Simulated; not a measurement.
# AsH+ (quartet): one geometry, many settings at distance As1–H2 = 1.781 Å

Aim: run AsH+ (quartet) at one geometry under a spread of methods and options, and see what each costs and gives.

The runs use an electronic-structure code, Gaussian basis; the settings change from run to run.

26 further runs of the same task are left out: 1 for a mislabelled method, 21 that didn't finish, 4 set aside as unsound or not needed.

## 1. The geometry

The geometry derives from a PBE0/def2-TZVP stationary point (not a proven minimum). One bond is set to the value named and the two fragments are kept rigid. No spin-orbit coupling is included. The filled d shell of As may be among the frozen orbitals whatever the setting's name suggests; the logs give the count.

2 atoms, charge 1, spin multiplicity 4.

Atoms are counted from 1 here; the program's logs count them from 0.

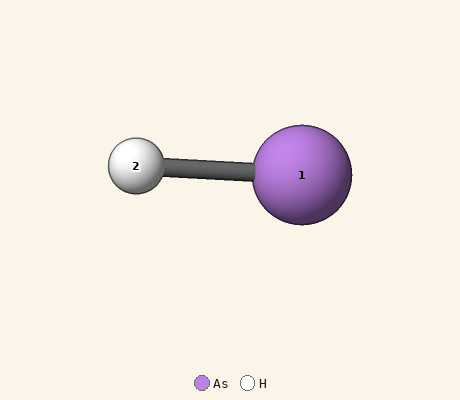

The geometry (arsenic purple, hydrogen white); atoms are numbered from 1 in the order of the file.

As a file:

```
As    0.0000    0.0000    0.0000
H     0.0000    0.0000    1.7810
```

## 2. BCCD on ROHF/cc-pVTZ-DK

Contents of in.yaml:

```yaml
crystal:
  periodic: [false, false, false]
  atoms:
    - {symbol: As, position_ang: [0.000000, 0.000000, 0.000000]}
    - {symbol: H, position_ang: [0.000000, 0.000000, 1.781000]}
basis:
  gaussian: {orbitals: cc-pVTZ-DK}
total_charge: 1
magnetization: {spin_polarized: false, initial_magnetization: 3}
correlation: {method: bccd, electrons: outside_noble_gas}
```

The run is started by

```console
$ dft run in.yaml --threads 1 --pin off --events-out ev --progress --plain --max-ram 2393MiB
```

What it wrote:

```text
Functional definition: HF
  name "HF"
  cite "Fock, Z. Phys. 61, 126 (1930) doi:10.1007/BF01340294"
  parent pbe
  exchange = exact_x
  correlation = 0
358 factors; integrals over basis functions are off by at most 1.3e-3 eV
mean field evaluation 1: about -61475.6563 eV, gradient 8.4e0 eV
mean field evaluation 2: about -61475.6586 eV, gradient 8.4e0 eV
mean field evaluation 4: about -61476.1021 eV, gradient 9.6e-1 eV
mean field evaluation 8: about -61476.1285 eV, gradient 1.4e-1 eV
mean field evaluation 16: about -61475.6563 eV, gradient 8.4e0 eV
mean field -61476.12959342 eV, -2259.2060925408 hartree, gradient 9.6e-7 eV, S^2 3.750000; 0 other end points of the search recorded, 0 dependent functions left out
mean field evaluation 32: about -61476.2774 eV, gradient 2.7e-3 eV
14 core orbitals not correlated: weight in the atoms' cores, before any rotation towards them, 1.000 or more for the frozen orbitals, at most 0.000 for the correlated occupied ones
reference -61476.12959342 eV, -2259.2060925408 hartree; 4, 1 occupied and 39, 42 virtual orbitals, 358 factors
second order -1.87119677 eV of doubles, -0.06905384 eV of singles
cycle   1  -2.26021890 eV  change   -3.2e-1 eV  update   4.5e-2
cycle   2  -2.36951115 eV  change   -1.1e-1 eV  update   1.9e-2
cycle   3  -2.37849007 eV  change   -9.0e-3 eV  update   9.5e-3
cycle   4  -2.38081843 eV  change   -2.3e-3 eV  update   4.9e-3
cycle   5  -2.37924746 eV  change    1.6e-3 eV  update   2.0e-3
cycle   6  -2.37887029 eV  change    3.8e-4 eV  update   5.2e-4
cycle   7  -2.37889770 eV  change   -2.7e-5 eV  update   1.6e-4
cycle   8  -2.37881193 eV  change    8.6e-5 eV  update   4.4e-5
cycle   9  -2.37880839 eV  change    3.5e-6 eV  update   9.6e-6
cycle  10  -2.37881118 eV  change   -2.8e-6 eV  update   2.6e-6
Total energy: -61478.50840459 eV, -2259.2935122391 hartree
Relativity: scalar
```

Wall time 1.1 s (1 thread of Intel Xeon 6975P-C, shared host).

From the report: correlation -2.3788 eV; largest double amplitude 0.09.

## 3. MP2 on UHF/cc-pVTZ

Contents of in.yaml:

```yaml
crystal:
  periodic: [false, false, false]
  atoms:
    - {symbol: As, position_ang: [0.000000, 0.000000, 0.000000]}
    - {symbol: H, position_ang: [0.000000, 0.000000, 1.781000]}
basis:
  gaussian: {orbitals: cc-pVTZ}
total_charge: 1
magnetization: {spin_polarized: true, initial_magnetization: 3}
correlation: {method: mp2, electrons: outside_noble_gas}
accuracy: high
scf: {lower_state_search: off}
output: {forces: true}
```

Launched as before.

What it wrote, shortened:

```text
Functional definition: HF
  name "HF"
  cite "Fock, Z. Phys. 61, 126 (1930) doi:10.1007/BF01340294"
  parent pbe
[...]
710 factors; integrals over basis functions are off by at most 4.6e-9 eV
[...]
mean field -60801.67401024 eV, -2234.4203070216 hartree, gradient 2.2e-8 eV, S^2 3.768218; 0 other end points of the search recorded, 0 dependent functions left out
14 core orbitals not correlated: weight in the atoms' cores, before any rotation towards them, 1.000 or more for the frozen orbitals, at most 0.000 for the correlated occupied ones
reference -60801.67401024 eV, -2234.4203070216 hartree; 4, 1 occupied and 39, 42 virtual orbitals, 710 factors
second order -1.79311718 eV of doubles, -0.00000000 eV of singles
[...]
Total energy: -60803.46712742 eV, -2234.4862028625 hartree
Atom 0 at     0.000000     0.000000     0.000000 Å, force     0.000000     0.000000     0.991517 eV/Å
Atom 1 at     0.000000     0.000000     1.781000 Å, force    -0.000000    -0.000000    -0.991517 eV/Å
Dipole moment:    -0.000000     0.000000     0.337292 e Å
Checks for a lower state left out: starts, cluster_reference, orbital_swaps, neighbouring_geometries, increment
```

Run time: 1.5 s. Hardware: 1 thread of Intel Xeon 6975P-C, shared host.

From the report: ⟨S²⟩ of the determinant 3.768 (pure quartet: 3.75).

## 4. HF/aug-cc-pVDZ

Contents of in.yaml:

```yaml
crystal:
  periodic: [false, false, false]
  atoms:
    - {symbol: As, position_ang: [0.000000, 0.000000, 0.000000]}
    - {symbol: H, position_ang: [0.000000, 0.000000, 1.781000]}
basis:
  gaussian: {orbitals: aug-cc-pVDZ}
total_charge: 1
magnetization: {spin_polarized: true, initial_magnetization: 3}
hamiltonian: {xc: hf}
output: {forces: true, orbitals: {seedname: orbitals}}
```

Launched as before.

What it wrote:

```text
Functional definition: HF
  name "HF"
  cite "Fock, Z. Phys. 61, 126 (1930) doi:10.1007/BF01340294"
  parent pbe
  exchange = exact_x
  correlation = 0
511 factors; integrals over basis functions are off by at most 9.9e-4 eV
mean field evaluation 1: about -60799.2519 eV, gradient 6.3e0 eV
mean field evaluation 2: about -60799.2518 eV, gradient 6.3e0 eV
mean field evaluation 4: about -60799.7003 eV, gradient 1.2e0 eV
mean field evaluation 8: about -60799.7406 eV, gradient 1.1e-3 eV
mean field -60799.74057985 eV, -2234.3492547653 hartree, gradient 1.5e-5 eV, S^2 3.767513; 0 other end points of the search recorded, 0 dependent functions left out
the calculation of the forces begins
reference -60799.74057985 eV, -2234.3492547653 hartree; 18, 15 occupied and 27, 30 virtual orbitals, 511 factors
Total energy: -60799.74057985 eV, -2234.3492547653 hartree
Atom 0 at     0.000000     0.000000     0.000000 Å, force    -0.000000    -0.000000     0.727875 eV/Å
Atom 1 at     0.000000     0.000000     1.781000 Å, force     0.000000     0.000000    -0.727875 eV/Å
Dipole moment:     0.000000    -0.000000     0.299628 e Å
```

Wall time 0.61 s (1 thread of Intel Xeon 6975P-C, shared host).

From the report: ⟨S²⟩ of the determinant 3.768 (pure quartet: 3.75).

## 5. CASSCF(5,4)/cc-pVDZ

Contents of in.yaml:

```yaml
crystal:
  periodic: [false, false, false]
  atoms:
    - {symbol: As, position_ang: [0.000000, 0.000000, 0.000000]}
    - {symbol: H, position_ang: [0.000000, 0.000000, 1.781000]}
basis:
  gaussian: {orbitals: cc-pVDZ}
total_charge: 1
magnetization: {spin_polarized: false, initial_magnetization: 3}
correlation: {active_space: {window: {electrons: 5, orbitals: 4}, states: [{multiplicity: 4, weights: [1, 1, 1, 1]}], root: 1}}
accuracy: high
```

Launched as before.

What it wrote:

```text
Functional definition: HF
  name "HF"
  cite "Fock, Z. Phys. 61, 126 (1930) doi:10.1007/BF01340294"
  parent pbe
  exchange = exact_x
  correlation = 0
572 factors; integrals over basis functions are off by at most 4.5e-9 eV
mean field evaluation 1: about -60799.1438 eV, gradient 6.4e0 eV
mean field evaluation 2: about -60799.1515 eV, gradient 6.4e0 eV
mean field evaluation 4: about -60799.5256 eV, gradient 6.2e-1 eV
mean field evaluation 8: about -60799.5381 eV, gradient 2.9e-2 eV
mean field -60799.53815044 eV, -2234.3418156215 hartree, gradient 1.0e-8 eV, S^2 3.750000; 0 other end points of the search recorded, 0 dependent functions left out
reference -60799.53815044 eV, -2234.3418156215 hartree; 18, 15 occupied and 14, 17 virtual orbitals, 572 factors
state -60799.47631061 eV, -2234.3395430495 hartree
state -60792.65366844 eV, -2234.0888155745 hartree
state -60789.52833334 eV, -2233.9739616280 hartree
state -60789.52833334 eV, -2233.9739616280 hartree
Total energy: -60792.65366844 eV, -2234.0888155745 hartree
```

Run time: 0.66 s. Hardware: 1 thread of Intel Xeon 6975P-C, shared host.

From the report: 4 determinants; active occupations (of the averaged states) 1.25, 1.25, 1.25, 1.25.

## 6. CCSD(T) on ROHF/def2-SVP

Contents of in.yaml:

```yaml
crystal:
  periodic: [false, false, false]
  atoms:
    - {symbol: As, position_ang: [0.000000, 0.000000, 0.000000]}
    - {symbol: H, position_ang: [0.000000, 0.000000, 1.781000]}
basis:
  gaussian: {orbitals: def2-SVP}
total_charge: 1
magnetization: {spin_polarized: false, initial_magnetization: 3}
hamiltonian: {pseudopotentials: {relativity: scalar}}
correlation: {method: ccsd_t, electrons: outside_noble_gas}
accuracy: high
```

Same command.

What it wrote, shortened:

```text
Functional definition: HF
  name "HF"
  cite "Fock, Z. Phys. 61, 126 (1930) doi:10.1007/BF01340294"
  parent pbe
[...]
585 factors; integrals over basis functions are off by at most 4.1e-9 eV
[...]
mean field -61321.35546560 eV, -2253.5182482532 hartree, gradient 6.4e-8 eV, S^2 3.750000; 0 other end points of the search recorded, 0 dependent functions left out
14 core orbitals not correlated: weight in the atoms' cores, before any rotation towards them, 1.000 or more for the frozen orbitals, at most 0.000 for the correlated occupied ones
reference -61321.35546560 eV, -2253.5182482532 hartree; 4, 1 occupied and 19, 22 virtual orbitals, 585 factors
second order -1.52001077 eV of doubles, -0.06891150 eV of singles
cycle   1  -1.91584570 eV  change   -3.3e-1 eV  update   4.7e-2
[...]
cycle  22  -2.05414104 eV  change   4.3e-10 eV  update  2.0e-10
perturbative correction -0.03631428 eV, -0.0013345251 hartree
Total energy: -61323.44592092 eV, -2253.5950710692 hartree
Relativity: scalar
```

Wall time 0.78 s (1 thread of Intel Xeon 6975P-C, shared host).

From the report: correlation -2.0905 eV; T1 0.023; largest double amplitude 0.10.

## 7. BCCD(T) on ROHF/def2-mTZVP

Contents of in.yaml:

```yaml
crystal:
  periodic: [false, false, false]
  atoms:
    - {symbol: As, position_ang: [0.000000, 0.000000, 0.000000]}
    - {symbol: H, position_ang: [0.000000, 0.000000, 1.781000]}
basis:
  gaussian: {orbitals: def2-mTZVP}
total_charge: 1
magnetization: {spin_polarized: false, initial_magnetization: 3}
correlation: {method: bccd_t, electrons: outside_noble_gas}
```

Launched as before.

What it wrote, shortened:

```text
Functional definition: HF
  name "HF"
  cite "Fock, Z. Phys. 61, 126 (1930) doi:10.1007/BF01340294"
  parent pbe
[...]
410 factors; integrals over basis functions are off by at most 3.9e-4 eV
[...]
mean field -60800.17790077 eV, -2234.3653260125 hartree, gradient 1.4e-6 eV, S^2 3.750000; 0 other end points of the search recorded, 0 dependent functions left out
[...]
14 core orbitals not correlated: weight in the atoms' cores, before any rotation towards them, 1.000 or more for the frozen orbitals, at most 0.000 for the correlated occupied ones
reference -60800.17790077 eV, -2234.3653260125 hartree; 4, 1 occupied and 21, 24 virtual orbitals, 410 factors
second order -1.52653748 eV of doubles, -0.07585509 eV of singles
cycle   1  -1.92833035 eV  change   -3.2e-1 eV  update   4.6e-2
[...]
cycle  10  -2.05519432 eV  change   -4.7e-6 eV  update   1.9e-6
perturbative correction -0.03804183 eV, -0.0013980115 hartree
Total energy: -60802.27113693 eV, -2234.4422510224 hartree
```

It took 0.57 s on 1 thread of Intel Xeon 6975P-C, shared host.

From the report: correlation -2.0932 eV; largest double amplitude 0.11.

## 8. CCSD on ROHF/cc-pVDZ

Contents of in.yaml:

```yaml
crystal:
  periodic: [false, false, false]
  atoms:
    - {symbol: As, position_ang: [0.000000, 0.000000, 0.000000]}
    - {symbol: H, position_ang: [0.000000, 0.000000, 1.781000]}
basis:
  gaussian: {orbitals: cc-pVDZ}
total_charge: 1
magnetization: {spin_polarized: false, initial_magnetization: 3}
correlation: {method: ccsd, electrons: outside_noble_gas}
```

Same command.

What it wrote, shortened:

```text
Functional definition: HF
  name "HF"
  cite "Fock, Z. Phys. 61, 126 (1930) doi:10.1007/BF01340294"
  parent pbe
[...]
373 factors; integrals over basis functions are off by at most 1.9e-3 eV
[...]
mean field -60799.53812012 eV, -2234.3418145075 hartree, gradient 2.9e-6 eV, S^2 3.750000; 0 other end points of the search recorded, 0 dependent functions left out
14 core orbitals not correlated: weight in the atoms' cores, before any rotation towards them, 1.000 or more for the frozen orbitals, at most 0.000 for the correlated occupied ones
reference -60799.53812012 eV, -2234.3418145075 hartree; 4, 1 occupied and 14, 17 virtual orbitals, 373 factors
second order -1.50076302 eV of doubles, -0.07183108 eV of singles
cycle   1  -1.90283055 eV  change   -3.3e-1 eV  update   4.7e-2
[...]
cycle  10  -2.04093178 eV  change    2.0e-6 eV  update   1.5e-6
Total energy: -60801.57905190 eV, -2234.4168173670 hartree
```

Wall time 0.36 s (1 thread of Intel Xeon 6975P-C, shared host).

From the report: correlation -2.0409 eV; T1 0.022; largest double amplitude 0.10.

## 9. CCSDT on UHF/6-31G*

Contents of in.yaml:

```yaml
crystal:
  periodic: [false, false, false]
  atoms:
    - {symbol: As, position_ang: [0.000000, 0.000000, 0.000000]}
    - {symbol: H, position_ang: [0.000000, 0.000000, 1.781000]}
basis:
  gaussian: {orbitals: "6-31G*"}
total_charge: 1
magnetization: {spin_polarized: true, initial_magnetization: 3}
correlation: {method: ccsdt, electrons: outside_noble_gas, diis_vectors: 2}
output: {forces: true}
```

Same command.

What it wrote, shortened:

```text
Functional definition: HF
  name "HF"
  cite "Fock, Z. Phys. 61, 126 (1930) doi:10.1007/BF01340294"
  parent pbe
[...]
539 factors; integrals over basis functions are off by at most 4.3e-8 eV
[...]
mean field -60792.46018838 eV, -2234.0817053135 hartree, gradient 3.4e-6 eV, S^2 3.768325; 0 other end points of the search recorded, 0 dependent functions left out
14 core orbitals not correlated: weight in the atoms' cores, before any rotation towards them, 1.000 or more for the frozen orbitals, at most 0.000 for the correlated occupied ones
reference -60792.46018838 eV, -2234.0817053135 hartree; 4, 1 occupied and 19, 22 virtual orbitals, 539 factors
second order -1.33581367 eV of doubles, -0.00000000 eV of singles
cycle   1  -1.65836096 eV  change   -3.2e-1 eV  update   5.3e-2
[...]
cycle  16  -1.87040866 eV  change   -2.9e-7 eV  update   3.0e-7
[...]
Total energy: -60794.33059704 eV, -2234.1504415638 hartree
Atom 0 at     0.000000     0.000000     0.000000 Å, force    -0.000000     0.000000     0.857944 eV/Å
Atom 1 at     0.000000     0.000000     1.781000 Å, force     0.000000     0.000000    -0.857944 eV/Å
Dipole moment:     0.000000     0.000000     0.324272 e Å
```

It took 2.3 s on 1 thread of Intel Xeon 6975P-C, shared host.

From the report: ⟨S²⟩ of the determinant 3.768 (pure quartet: 3.75); correlation -1.8704 eV; T1 0.019; largest double amplitude 0.11.

## 10. All runs side by side

Where basis and cores are those of an earlier FCI/cc-pVTZ run (-60804.0281 eV), and the state is the same kind, the miss against it is given.

```
                                             level         correlated  functions  energy (eV)  from FCI (meV)    time
                           BCCD on ROHF/cc-pVTZ-DK  outside noble gas         57  -61478.5084                   1.1 s
                                MP2 on UHF/cc-pVTZ  outside noble gas         57  -60803.4671           560.9   1.5 s
                                    HF/aug-cc-pVDZ                            45  -60799.7406                  0.61 s
CASSCF(5,4)/cc-pVDZ (excited root 1 of an average)                            32  -60792.6537                  0.66 s
         CCSD(T) on ROHF/def2-SVP (relativity set)  outside noble gas         37  -61323.4459                  0.78 s
                        BCCD(T) on ROHF/def2-mTZVP  outside noble gas         39  -60802.2711                  0.57 s
                              CCSD on ROHF/cc-pVDZ  outside noble gas         32  -60801.5791                  0.36 s
                               CCSDT on UHF/6-31G*  outside noble gas         37  -60794.3306                   2.3 s
```

## 11. Outcome

| quantity | value |
| --- | --- |
| runs | 8 |
| quickest | CCSD on ROHF/cc-pVDZ, 0.36 s |
| slowest | CCSDT on UHF/6-31G*, 2.3 s |

In words: Total energies in different bases, with other cores or another treatment of relativity can't be set against each other. CCSDT on UHF/6-31G* took 6 times as long as CCSD on ROHF/cc-pVDZ; the jobs differ in more than the method.
